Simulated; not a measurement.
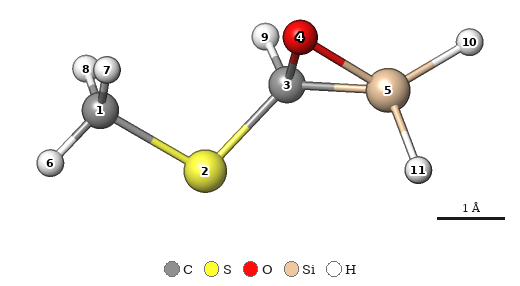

*The structure as given in the input (ball-and-stick view, seen at a tilt; atoms are numbered from 1 in the order of the input).*

## Run report: C₂H₆OSSi (charge +3), single-point calculation

C₂H₆OSSi, charge +3, multiplicity 2, computed with UKS SVWN5/def2-TZVPP.

Some settings of this run were made unusual or wrong on purpose. The geometry comes from this level: PBE0-D4/def2-TZVP.

## The input
```yaml
crystal:
  periodic: [false, false, false]
  atoms:
    - {symbol: C, position_ang: [-1.257189, 1.549520, -0.810388]}
    - {symbol: S, position_ang: [-0.763409, -0.216603, -1.073322]}
    - {symbol: C, position_ang: [0.709792, -0.390479, -0.071727]}
    - {symbol: O, position_ang: [0.446984, -0.240084, 1.435638]}
    - {symbol: Si, position_ang: [1.066686, -1.703011, 0.893009]}
    - {symbol: H, position_ang: [-2.228408, 1.646111, -1.324829]}
    - {symbol: H, position_ang: [-1.375968, 1.757050, 0.262071]}
    - {symbol: H, position_ang: [-0.500700, 2.177668, -1.217946]}
    - {symbol: H, position_ang: [1.431372, 0.376764, -0.421296]}
    - {symbol: H, position_ang: [2.422072, -2.188130, 1.283382]}
    - {symbol: H, position_ang: [0.104022, -2.866938, 1.064816]}
basis:
  gaussian: {orbitals: def2-TZVPP, final_grid: {core_spheres: 20, valence_spheres: 16, degree: 47}, point_charges: [{charge: 1.00, position_ang: [5.608, -0.091, -0.701]}]}
total_charge: 3
magnetization: {spin_polarized: true, initial_magnetization: 1}
hamiltonian: {xc: {name: SVWN5}, pseudopotentials: {relativity: none}}
scf: {lower_state_search: light}
```

Run as:
```bash
dft run in.yaml --threads 4 --pin off --events-out ev --progress --plain --max-ram 10444MiB
```

## The program's output
```
Functional definition: SVWN5
  name "SVWN5"
  cite "Dirac, Proc. Camb. Phil. Soc. 26, 376 (1930) doi:10.1017/S0305004100016108"
  cite "Slater, Phys. Rev. 81, 385 (1951) doi:10.1103/PhysRev.81.385"
  cite "Vosko, Wilk & Nusair, Can. J. Phys. 58, 1200 (1980) doi:10.1139/p80-159"
  exchange = slater_x
  correlation = vwn5_c
1437 factors; their error is unknown
mean field evaluation 1: about -22688.0643 eV, gradient 1.4e2 eV
mean field evaluation 2: about -22128.6959 eV, gradient 2.5e2 eV
mean field evaluation 4: about -22689.5930 eV, gradient 1.3e2 eV
mean field evaluation 8: about -22775.7246 eV, gradient 9.8e0 eV
mean field evaluation 16: about -22776.6986 eV, gradient 5.8e-1 eV
mean field evaluation 32: about -22776.6709 eV, gradient 7.7e-4 eV
mean field evaluation 64: about -22773.4265 eV, gradient 1.5e1 eV
mean field evaluation 96: about -22776.5297 eV, gradient 2.2e0 eV
mean field evaluation 128: about -22775.8486 eV, gradient 4.7e0 eV
mean field -22776.67085774 eV, -837.0272154399 hartree, gradient 1.6e-5 eV, S^2 0.962448; 10 other end points of the search recorded, 0 dependent functions left out
reference -22776.67089842 eV, -837.0272169349 hartree; 27, 26 occupied and 234, 235 virtual orbitals, 1437 factors
Total energy: -22776.67089842 eV, -837.0272169349 hartree
```

## What the run reported

| quantity | value |
| --- | --- |
| outcome | converged |
| total energy | −22776.6709 eV |
| ⟨S²⟩ | 0.962 |
| SCF solution under orbital rotations | stable |
| hardware | 4 threads of Arm Neoverse V2, 23 GiB of memory available, shared host |
| wall time | 19 s (CPU time 65 s) |
| peak memory | 1 GiB |

A setting was made wrong on purpose: charge. The run converged all the same; its numbers are those of the faulty input and shouldn't be used. ⟨S²⟩ is 0.96 against 0.75 for a pure state: the solution is spin-contaminated.
